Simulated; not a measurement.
# MgMo3: the cost of one run

Program: an electronic-structure code. Level of theory: DFT PBE, scalar-relativistic, plane waves, PAW. These are calculated values, not measurements.

### Step 1. The starting structure

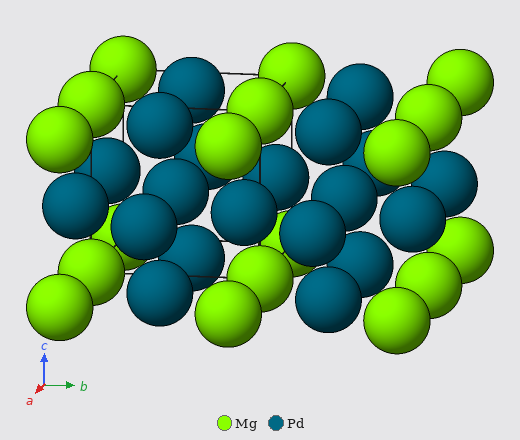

The starting structure, seen slightly off an axis (magnesium green, palladium blue). 2×2×1 cells are drawn. Atoms on the faces are drawn again on the opposite ones.

Structure file:

```xyz
4
Lattice="3.9360 0.0000 0.0000 0.0000 3.9360 0.0000 0.0000 0.0000 3.9360" Properties=species:S:1:pos:R:3 pbc="T T T"
Mg    0.0000    0.0000    0.0000
Pd    0.0000    1.9680    1.9680
Pd    1.9680    1.9680    0.0000
Pd    1.9680    0.0000    1.9680
```

The structure comes from the Materials Project (structure only).

### Step 2. One element swapped, cell strained: Pd → Mo, first probe

The change: Mo takes all sites of Pd, and lengths are scaled by 1.048 as a first guess of the size; strain xx, yy, zz, yz, xz, xy = +2.7, +2.7, +2.7, +0.0, +0.0, +0.0 %.

Contents of input.yaml:

```yaml
crystal:
  lattice:
    - [4.2385202564, 0.0, 0.0]
    - [0.0, 4.2385202564, 0.0]
    - [0.0, 0.0, 4.2385202564]
  atoms:
    - { symbol: Mg, position: [0.0, 0.0, 0.0] }
    - { symbol: Mo, position: [0.0, 0.5, 0.5] }
    - { symbol: Mo, position: [0.5, 0.5, 0.0] }
    - { symbol: Mo, position: [0.5, 0.0, 0.5] }
basis:
  ecutwfc: 420
kpoints:
  mp_grid: { grid: [4, 4, 4] }
hamiltonian:
  xc: pbe
scf:
  occupations: { method: gaussian, width: 0.1 }
output:
  forces: true
  stress: true
  eigenvalues: true
```

The run is started by

```console
$ dft run input.yaml --threads 1 --pin off --max-ram 1331MiB --backend cpu --events-out ev --progress --plain --runs-dir out
```

**Question.** How long does this run take on 1 thread of an x86-64 CPU, shared host, and how much memory does it need?

About 2.1 s, with a peak of 0.34 GiB.
